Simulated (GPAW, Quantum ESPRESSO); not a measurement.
## NaCl (Fm-3m): the Cl K absorption edge

Do two independent programs agree on the Cl K edge of NaCl (Fm-3m)? The same cell and functional are run with XSpectra and with GPAW.

Method: core-hole supercells, plane-wave PAW PBE (first program; GPAW 26.7.0 follows as the second), in Quantum ESPRESSO 7.5.

An experiment to compare with: “Solubility, speciation and local environment of chlorine in zirconolite glass–ceramics for the immobilisation of plutonium residues” (2020, pmc:9056643). The solubility and local environment of chlorine in hot isostatically pressed zirconolite-aluminosilicate glass-ceramics for waste immobilisation were determined. Diffraction, electron microscopy with X-ray microanalysis and Cl K-edge XANES compared with reference chlorides and minerals were used. It reports Cl K-edge features by Cl K-edge XANES on reference compound powder dispersed in a polyethylene glycol pellet; the values are set beside the results at the end.

The database entry behind the starting cell differs from later determinations by our own check (an axis about 0.4 % short against later determinations), so it need not match the best structure at ambient conditions.

### 1. The starting structure

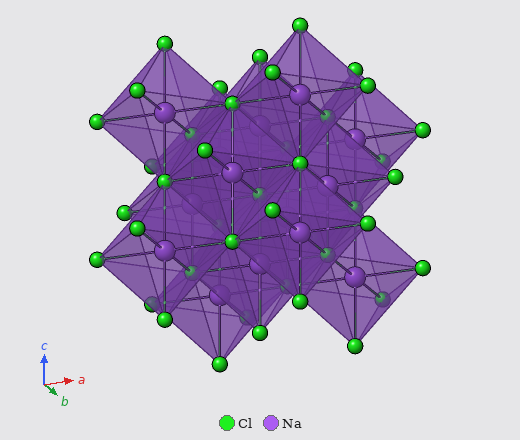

The cell as given, from a free direction (chlorine green, sodium purple). This picture shows the conventional cell, with its axes. Some periodic images of atoms are drawn too.

### 2. The field without a hole (Quantum ESPRESSO)

A plain self-consistent run shows whether there is a gap, which decides the set-up of the core-hole run.

scf.in

```
&control
   calculation='scf', prefix='x', pseudo_dir='../pp', outdir='tmp', tprnfor=.true.
/
&system
   ibrav=0, nat=2, ntyp=2, nbnd=12
   ecutwfc=62, ecutrho=360
   occupations='smearing', smearing='mv', degauss=0.015
/
&electrons
   conv_thr=2.0e-08, electron_maxstep=120
   mixing_beta=0.5
/
ATOMIC_SPECIES
Cl3 1.0 Cl.pbe-nl-kjpaw.UPF
Na 1.0 Na.pbe-spnl-kjpaw.UPF
CELL_PARAMETERS angstrom
  0.00000000 2.81000000 2.81000000
  2.81000000 0.00000000 2.81000000
  2.81000000 2.81000000 0.00000000
ATOMIC_POSITIONS crystal
Cl3  0.50000000 0.50000000 0.50000000
Na   0.00000000 0.00000000 0.00000000
K_POINTS automatic
8 8 8 0 0 0
```

Cl.pbe-nl-kjpaw.ld1.in

```
&input
   title='Cl', zed=17., rel=1, iswitch=3, dft='PBE',
   config='[Ne] 3s2 3p5 3d-1'
/
&inputp
   file_pseudopw='Cl.pbe-nl-kjpaw.UPF', author='',
   lpaw=.true.,
   pseudotype=3,
   lloc=2,
   which_augfun='PSQ',
   rmatch_augfun_nc=.true.,
   nlcc=.true.,
   new_core_ps=.true.,
   rcore=1.3,
   tm=.true.,
   lgipaw_reconstruction=.true., use_paw_as_gipaw=.true.
/
5
3S  1  0  2.00  0.00  1.20  1.30  0.0
3S  1  0  0.00  6.20  1.20  1.30  0.0
3P  2  1  5.00  0.00  1.30  1.60  0.0
3P  2  1  0.00  3.20  1.30  1.60  0.0
3D  3  2  0.00  1.50  1.10  1.10  0.0
```

Na.pbe-spnl-kjpaw.ld1.in

```
&input
   title='Na', zed=11., rel=1, iswitch=3, dft='PBE',
   config='[Ne] 3s1 3p0'
/
&inputp
   file_pseudopw='Na.pbe-spnl-kjpaw.UPF', author='',
   lpaw=.true.,
   pseudotype=3,
   lloc=-1,
   rcloc=1.0,
   which_augfun='PSQ',
   rmatch_augfun_nc=.true.,
   nlcc=.true.,
   new_core_ps=.true.,
   rcore=0.7,
   tm=.true.,
   lgipaw_reconstruction=.true., use_paw_as_gipaw=.true.
/
4
2S  1  0  2.00  0.00  1.00  1.25  0.0
3S  2  0  1.00  0.00  1.00  1.25  0.0
2P  2  1  6.00  0.00  0.90  1.30  0.0
3P  2  1  0.00 -1.80  0.90  1.30  0.0
```

Launch:

```sh
> OMP_NUM_THREADS=1 mpirun --oversubscribe --bind-to none -np 4 pw.x -nk 4 -in scf.in > scf.out
```

Output:

```text
     [... banner and references ...]
using ibrav=0 with symmetry is DISCOURAGED, use correct ibrav instead

     G-vector sticks info
     --------------------

     Using Slab Decomposition

     bravais-lattice index     =            0
     lattice parameter (alat)  =       7.5097  a.u.
     unit-cell volume          =     299.4646 (a.u.)^3
     number of atoms/cell      =            2
     number of atomic types    =            2
     number of electrons       =        16.00
     number of Kohn-Sham states=           12
     kinetic-energy cutoff     =      62.0000  Ry
     charge density cutoff     =     360.0000  Ry
     scf convergence threshold =      2.0E-08
     mixing beta               =       0.5000
     number of iterations used =            8  plain     mixing
     Exchange-correlation= SLA  PW   PBX  PBC
                           (   1   4   3   4   0   0   0)

     celldm(1)=   7.509658  celldm(2)=   0.000000  celldm(3)=   0.000000
     celldm(4)=   0.000000  celldm(5)=   0.000000  celldm(6)=   0.000000

     crystal axes: (cart. coord. in units of alat)
               a(1) = (   0.000000   0.707107   0.707107 )
               a(2) = (   0.707107   0.000000   0.707107 )
               a(3) = (   0.707107   0.707107   0.000000 )

     reciprocal axes: (cart. coord. in units 2 pi/alat)
               b(1) = ( -0.707107  0.707107  0.707107 )
               b(2) = (  0.707107 -0.707107  0.707107 )
               b(3) = (  0.707107  0.707107 -0.707107 )

     PseudoPot. #1 for Cl:     Pseudo is Projector augmented-wave + core cor, Zval =  7.0

     PseudoPot. #2 for Na:     Pseudo is Projector augmented-wave + core cor, Zval =  9.0

     atomic species   valence    mass     pseudopotential
     Cl3               7.00     1.00000     Cl( 1.00)
     Na                9.00     1.00000     Na( 1.00)

     48 Sym. Ops., with inversion, found

   Cartesian axes

     site n.     atom                  positions (alat units)
         1        Cl3    tau(   1) = (   0.7071068   0.7071068   0.7071068  )
         2        Na     tau(   2) = (   0.0000000   0.0000000   0.0000000  )

     number of k points=    29  Marzari-Vanderbilt smearing, width (Ry)=  0.0150
                       cart. coord. in units 2pi/alat
        k(    1) = (   0.0000000   0.0000000   0.0000000), wk =   0.0039062
        k(    2) = (   0.0883883   0.0883883  -0.0883883), wk =   0.0312500
        k(    3) = (   0.1767767   0.1767767  -0.1767767), wk =   0.0312500
        k(    4) = (   0.2651650   0.2651650  -0.2651650), wk =   0.0312500
        k(    5) = (  -0.3535534  -0.3535534   0.3535534), wk =   0.0156250
[...]
k(   27) = (   0.0000000  -0.3535534   0.5303301), wk =   0.0937500
        k(   28) = (  -0.7071068   0.1767767  -0.0000000), wk =   0.0468750
        k(   29) = (  -0.7071068   0.3535534   0.0000000), wk =   0.0234375

     Dense  grid:    34621 G-vectors     FFT dimensions: (  45,  45,  45)

     Smooth grid:    19795 G-vectors     FFT dimensions: (  40,  40,  40)

     Initial potential from superposition of free atoms

     starting charge      15.9937, renormalised to      16.0000
     Starting wfcs are    9 randomized atomic wfcs +    3 random wfcs
     Checking if some PAW data can be deallocated...

     per-process dynamical memory:    27.9 Mb

     Self-consistent Calculation

     iteration #  1     ecut=    62.00 Ry     beta= 0.50
     Davidson diagonalization with overlap
     ethr =  1.00E-02,  avg # of iterations =  5.6

     Threshold (ethr) on eigenvalues was too large:
     Diagonalizing with lowered threshold

     Davidson diagonalization with overlap
     ethr =  3.20E-04,  avg # of iterations =  1.9

     total energy              =    -188.83615944 Ry
     estimated scf accuracy    <       0.04966289 Ry

     iteration #  2     ecut=    62.00 Ry     beta= 0.50
     Davidson diagonalization with overlap
[...]
estimated scf accuracy    <       0.00001050 Ry

     iteration #  5     ecut=    62.00 Ry     beta= 0.50
     Davidson diagonalization with overlap
     ethr =  6.56E-08,  avg # of iterations =  3.2

     total energy              =    -188.84694452 Ry
     estimated scf accuracy    <       0.00000068 Ry

     iteration #  6     ecut=    62.00 Ry     beta= 0.50
     Davidson diagonalization with overlap
     ethr =  4.23E-09,  avg # of iterations =  2.1

     End of self-consistent calculation

          k = 0.0000 0.0000 0.0000 (  2445 PWs)   bands (ev):

   -47.8464 -19.7511 -19.7511 -19.7511 -11.6397   1.0404   1.0404   1.0404
     6.1902  12.1278  12.1278  12.1279

          k = 0.0884 0.0884-0.0884 (  2496 PWs)   bands (ev):

   -47.8464 -19.7559 -19.7516 -19.7516 -11.5916   0.6666   0.9989   0.9989
     6.6899  11.6005  12.3184  12.3184

          k = 0.1768 0.1768-0.1768 (  2475 PWs)   bands (ev):

   -47.8461 -19.7666 -19.7523 -19.7523 -11.4724  -0.0719   0.9020   0.9020
     7.6662  11.0635  12.4082  12.4083

          k = 0.2652 0.2652-0.2652 (  2458 PWs)   bands (ev):

   -47.8458 -19.7772 -19.7531 -19.7531 -11.3480  -0.6825   0.8093   0.8093
     8.2363  11.3465  12.1249  12.1249

          k =-0.3536-0.3536 0.3536 (  2488 PWs)   bands (ev):

   -47.8457 -19.7819 -19.7535 -19.7535 -11.2949  -0.9125   0.7720   0.7720
     8.3269  11.7588  11.9878  11.9878

          k = 0.1768 0.0000 0.0000 (  2489 PWs)   bands (ev):

[...]
k = 0.2652 0.0884-0.0884 (  2479 PWs)   bands (ev):

[...]
k = 0.3536 0.1768-0.1768 (  2469 PWs)   bands (ev):

[...]
k =-0.2652-0.4419 0.4419 (  2461 PWs)   bands (ev):

[...]
k =-0.1768-0.3536 0.3536 (  2467 PWs)   bands (ev):

[...]
k =-0.0884-0.2652 0.2652 (  2479 PWs)   bands (ev):

[...]
k = 0.0000-0.1768 0.1768 (  2501 PWs)   bands (ev):

[...]
k = 0.3536 0.0000 0.0000 (  2477 PWs)   bands (ev):

[...]
k = 0.4419 0.0884-0.0884 (  2463 PWs)   bands (ev):

[...]
k =-0.1768-0.5303 0.5303 (  2458 PWs)   bands (ev):

[...]
k = 0.0000-0.3536 0.3536 (  2461 PWs)   bands (ev):

[...]
k = 0.5303-0.0000 0.0000 (  2470 PWs)   bands (ev):

[...]
k = 0.0000-0.5303 0.5303 (  2482 PWs)   bands (ev):

[...]
k =-0.7071 0.0000 0.0000 (  2466 PWs)   bands (ev):

[...]
k = 0.3536 0.1768 0.0000 (  2472 PWs)   bands (ev):

[...]
k =-0.1768-0.3536 0.5303 (  2458 PWs)   bands (ev):

[...]
k =-0.1768-0.5303 0.7071 (  2474 PWs)   bands (ev):

[...]
k =-0.0884-0.4419 0.6187 (  2463 PWs)   bands (ev):

[...]
k = 0.0000-0.3536 0.5303 (  2466 PWs)   bands (ev):

   -47.8455 -19.7706 -19.7643 -19.7569 -11.2502  -0.3690  -0.0535   0.5369
    10.1099  10.2686  10.7924  13.0195

          k =-0.7071 0.1768-0.0000 (  2468 PWs)   bands (ev):

   -47.8454 -19.7703 -19.7614 -19.7607 -11.2377  -0.5142   0.2423   0.3537
     9.1225   9.5926  11.9352  13.8050

          k =-0.7071 0.3536 0.0000 (  2468 PWs)   bands (ev):

   -47.8454 -19.7658 -19.7658 -19.7619 -11.2289  -0.1652  -0.1652   0.2756
     9.9008  10.7587  10.7587  12.4252

     the Fermi energy is     5.2348 ev

!    total energy              =    -188.84694487 Ry
     total all-electron energy =     -1248.133935 Ry
     estimated scf accuracy    <       0.00000001 Ry
     smearing contrib. (-TS)   =      -0.00000000 Ry
     internal energy E=F+TS    =    -188.84694487 Ry

     The total energy is F=E-TS. E is the sum of the following terms:
     one-electron contribution =     -80.50605836 Ry
     hartree contribution      =      47.00272311 Ry
     xc contribution           =     -21.71141776 Ry
     ewald contribution        =     -69.05088543 Ry
     one-center paw contrib.   =     -64.58130642 Ry

     convergence has been achieved in   6 iterations

     Forces acting on atoms (cartesian axes, Ry/au):

     atom    1 type  1   force =     0.00000000    0.00000000    0.00000000
     atom    2 type  2   force =    -0.00000000    0.00000000    0.00000000

     Total force =     0.000000     Total SCF correction =     0.000000

     XML data file, charge density, pseudopotentials, collected wavefunctions

=------------------------------------------------------------------------------=
   JOB DONE.
=------------------------------------------------------------------------------=
```

Run time: 26 s. Hardware: 4 MPI ranks of Intel Xeon at 2.50GHz (Skylake/Cascade Lake), shared host; peak memory 0.07 GiB.

Absorbing atoms carry a label of their own (element plus a letter or digit), as the spectrum program needs them as separate species.

The mesh shows a gap of 5.15 eV, so the hole is first treated in a charged cell, without the excited electron.

### 3. Spectrum without a core hole, Cl atom 1 (Quantum ESPRESSO)

This cheap baseline ignores the attraction of the hole: it shows the absorber's empty states as they are in the ground state.

The absorber has 6 Na at 2.81 Å (octahedral, site symmetry m-3m).

xspectra.in

```
&input_xspectra
   calculation='xanes_dipole', edge='K'
   prefix='x', outdir='tmp', xiabs=1, xe0=3.6153
   xonly_plot=.false., x_save_file='xanes.sav'
   xniter=3000, xcheck_conv=20, xerror=0.005
   xcoordcrys=.false., xepsilon(1)=1, xepsilon(2)=0, xepsilon(3)=0
/
&plot
   xnepoint=413, xemin=-10, xemax=45, terminator=.true., cut_occ_states=.true.
   xgamma=0.4
/
&pseudos
   filecore='../Cl.wfc'
/
&cut_occ
   cut_desmooth=0.1, cut_stepl=0.05, cut_stepu=0.05, cut_ierror=1e-5
/
7 7 7 0 0 0
```

Launch:

```sh
> OMP_NUM_THREADS=1 mpirun --oversubscribe --bind-to none -np 4 xspectra.x -nk 4 -in xspectra.in > xspectra.out
```

Output:

```text
     [... banner and references ...]
Reading input_file

     calculation: xanes_dipole

     xepsilon  [cartesian coordinates]:   1.000000   0.000000   0.000000

     xonly_plot: FALSE
        => complete calculation: Lanczos + spectrum plot

     filecore (core-wavefunction file): ../Cl.wfc

     main plot parameters:
        cut_occ_states: TRUE
        gamma_mode:  constant
        -> using xgamma [eV]:  0.40
        xemin [eV]: -10.00
        xemax [eV]:  45.00
        xnepoint:  413
        xe0 [eV]:   3.615300 (energy zero read in input file)

[...]
Results of STEP 1 successfully written in x_save_file
     x_save_file name:
     ->  xanes.sav
     x_save_file version:  2

     ... End STEP 1 ...

     ... Begin STEP 2 ...

     The spectrum is calculated using the following parameters:
        xe0 [eV]:    3.6153
        the occupied states are elimintate from the spectrum
        xemin [eV]: -10.00
        xemax [eV]:  45.00
        xnepoint:  413
        constant broadening parameter [eV]:    0.400
        Core level energy [eV]:  -2822.
         (from electron binding energy of neutral atoms in X-ray data booklet)

     Cross-section successfully written in xanes.dat

     ... End STEP 2 ...

                                END JOB XSpectra
```

The job ended after 1.7 min (4 MPI ranks; peak memory 0.08 GiB).

The Cl K spectrum, Cl atom 1, no core hole (energy from the lowest empty level; intensity scaled to a mean of 1 over the first 20 eV; the points at xe0, where the cut of filled states can leave a spike, are interpolated):

| E (eV) | intensity |
| --- | --- |
| -2.0 | 0.04 |
| -0.5 | 0.07 |
| 1.0 | 0.21 |
| 2.5 | 0.77 |
| 4.0 | 1.39 |
| 5.5 | 1.77 |
| 7.0 | 0.76 |
| 8.5 | 0.79 |
| 10.0 | 0.79 |
| 11.5 | 0.89 |
| 13.0 | 1.54 |
| 14.5 | 1.40 |
| 16.0 | 1.25 |
| 17.5 | 0.80 |
| 19.0 | 0.76 |
| 20.5 | 0.66 |
| 22.0 | 0.82 |
| 23.5 | 0.74 |
| 25.0 | 0.90 |
| 26.5 | 0.85 |
| 28.0 | 1.18 |
| 29.5 | 1.04 |
| 31.0 | 0.93 |

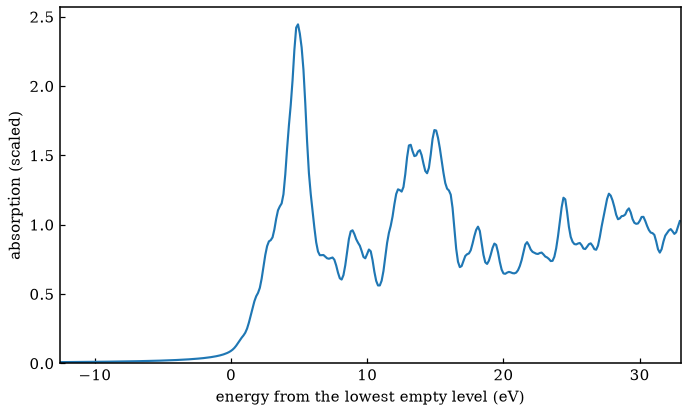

The Cl K edge, Cl atom 1, no core hole: main maxima at 4.9, 13.2 and 14.9 eV.

Main maxima below 24 eV (height): 4.9 eV (2.44), 8.9 eV (0.96), 13.2 eV (1.58), 13.9 eV (1.54), 14.9 eV (1.68) and 18.1 eV (0.99). A K edge sees empty p states on the absorber.

### 4. Another broadening

The final state's lifetime shortens with energy, so measured features broaden above the edge; the saved Lanczos coefficients are redrawn with a width that grows.

xspectra_plot.in

```
&input_xspectra
   calculation='xanes_dipole', edge='K'
   prefix='x', outdir='tmp', xiabs=1, xe0=3.6153
   xonly_plot=.true., x_save_file='xanes.sav'
   xniter=3000, xcheck_conv=20, xerror=0.005
   xcoordcrys=.false., xepsilon(1)=1, xepsilon(2)=0, xepsilon(3)=0
/
&plot
   xnepoint=413, xemin=-10, xemax=45, terminator=.true., cut_occ_states=.true.
   gamma_mode='variable', gamma_energy(1)=4, gamma_energy(2)=25, gamma_value(1)=0.32, gamma_value(2)=2.5
/
&pseudos
   filecore='../Cl.wfc'
/
&cut_occ
   cut_desmooth=0.1, cut_stepl=0.05, cut_stepu=0.05, cut_ierror=1e-5
/
7 7 7 0 0 0
```

Launch:

```sh
> OMP_NUM_THREADS=1 xspectra.x -in xspectra_plot.in > xspectra_plot.out
```

Output:

```text
     [... banner and references ...]
Reading input_file
     -------------------------------------------------------------------------

     calculation: xanes_dipole

     xonly_plot: TRUE
        => only the spectrum plot

     main plot parameters:
        cut_occ_states: TRUE
        gamma_mode:  variable
        -> first, constant up to point ( 4.00, 0.32) [eV]
        -> then, linear up to point (25.00, 2.50) [eV]
        -> finally, constant up to xemax
        xemin [eV]: -10.00
        xemax [eV]:  45.00
        xnepoint:  413
[...]
xemin [eV]: -10.00
        xemax [eV]:  45.00
        xnepoint:  413
        energy-dependent broadening parameter:
         -> first, constant up to point ( 4.00, 0.32) [eV]
         -> then, linear up to point (25.00, 2.50) [eV]
         -> finally, constant up to xemax
        Core level energy [eV]:  -2822.
         (from electron binding energy of neutral atoms in X-ray data booklet)

     Cross-section successfully written in xanes.dat

     -------------------------------------------------------------------------
                                END JOB XSpectra
     -------------------------------------------------------------------------
[key lines of the parts left out:]
Fermi level [eV]:   1.0404
```

The job ended after 12 s (1 MPI rank; peak memory 0.05 GiB).

With a Lorentzian half width 0.32 eV up to 4 eV, rising linearly to 2.5 eV at 25 eV (counted from xe0, 2.6 eV below the zero used here), the maxima are 4.9 eV (2.03) and 14.0 eV (1.28).

### 5. Supercell without a hole, the energy reference (Quantum ESPRESSO)

The photon energy needs a difference of total energies, so the cell and mesh of the coming hole run are first run without a hole.

scf.in

```
&control
   calculation='scf', prefix='x', pseudo_dir='../pp', outdir='tmp', tprnfor=.true.
/
&system
   ibrav=0, nat=8, ntyp=2, nbnd=36
   ecutwfc=62, ecutrho=360
   occupations='fixed'
/
&electrons
   conv_thr=8.0e-08, electron_maxstep=120
   mixing_beta=0.5
/
ATOMIC_SPECIES
Cl 1.0 Cl.pbe-nl-kjpaw.UPF
Na 1.0 Na.pbe-spnl-kjpaw.UPF
CELL_PARAMETERS angstrom
  0.00000000 -5.62000000 0.00000000
  -5.62000000 0.00000000 0.00000000
  0.00000000 0.00000000 -5.62000000
ATOMIC_POSITIONS crystal
Cl   0.50000000 0.50000000 0.50000000
Cl   0.00000000 0.50000000 0.00000000
Cl   0.50000000 0.00000000 0.00000000
Cl   0.00000000 0.00000000 0.50000000
Na   0.00000000 0.00000000 0.00000000
Na   0.50000000 0.00000000 0.50000000
Na   0.00000000 0.50000000 0.50000000
Na   0.50000000 0.50000000 0.00000000
K_POINTS automatic
3 3 3 0 0 0
```

Launch:

```sh
> OMP_NUM_THREADS=1 mpirun --oversubscribe --bind-to none -np 4 pw.x -nk 4 -in scf.in > scf.out
```

Output:

```text
     [... banner and references ...]
[banner, memory and clock lines left out]
Found identity + (  0.5000  0.0000  0.5000) symmetry
     This is a supercell, fractional translations are disabled
     using ibrav=0 with symmetry is DISCOURAGED, use correct ibrav instead

     G-vector sticks info

     bravais-lattice index     =            0
     lattice parameter (alat)  =      10.6203  a.u.
     unit-cell volume          =    1197.8586 (a.u.)^3
     number of atoms/cell      =            8
[...]
Forces acting on atoms (cartesian axes, Ry/au):

     atom    1 type  1   force =    -0.00000000   -0.00000000   -0.00000000
     atom    2 type  1   force =    -0.00000000   -0.00000000   -0.00000000
     atom    3 type  1   force =    -0.00000000   -0.00000000   -0.00000000
[...]
atom    7 type  2   force =    -0.00000000   -0.00000000   -0.00000000
     atom    8 type  2   force =    -0.00000000   -0.00000000   -0.00000000

     Total force =     0.000000     Total SCF correction =     0.000000

     XML data file, charge density, pseudopotentials, collected wavefunctions
[key lines of the parts left out:]
!    total energy              =    -755.38776443 Ry
convergence has been achieved in   8 iterations
```

Run time: 49 s. Hardware: 4 MPI ranks; peak memory 0.17 GiB; 2.1 min of CPU time.

Reference energy: -67926.909 eV with the cores included.

(Continued in part 2 of 4.)

[Banner, clock and machine lines of the logs are left out without a mark of their own.]

[Logs are printed without paths, hosts, clocks, repeated set-up lines and the standing remarks that a program may print on its own settings, such as how far it seeks lower states.]

[Hosts, paths, dates, database ids (printed as entryN), source tags and the programs' standing remarks are cut or masked in the printed files.]

[Lists of maxima count a maximum above −3 eV only where it reaches 4 % of the highest in the window and stands out from its surroundings by 2 % of it (1.5 % where it reaches 55 %); shoulders and weaker maxima are passed over, and of the rest the first, up to two pre-edge ones and the few strongest are named.]
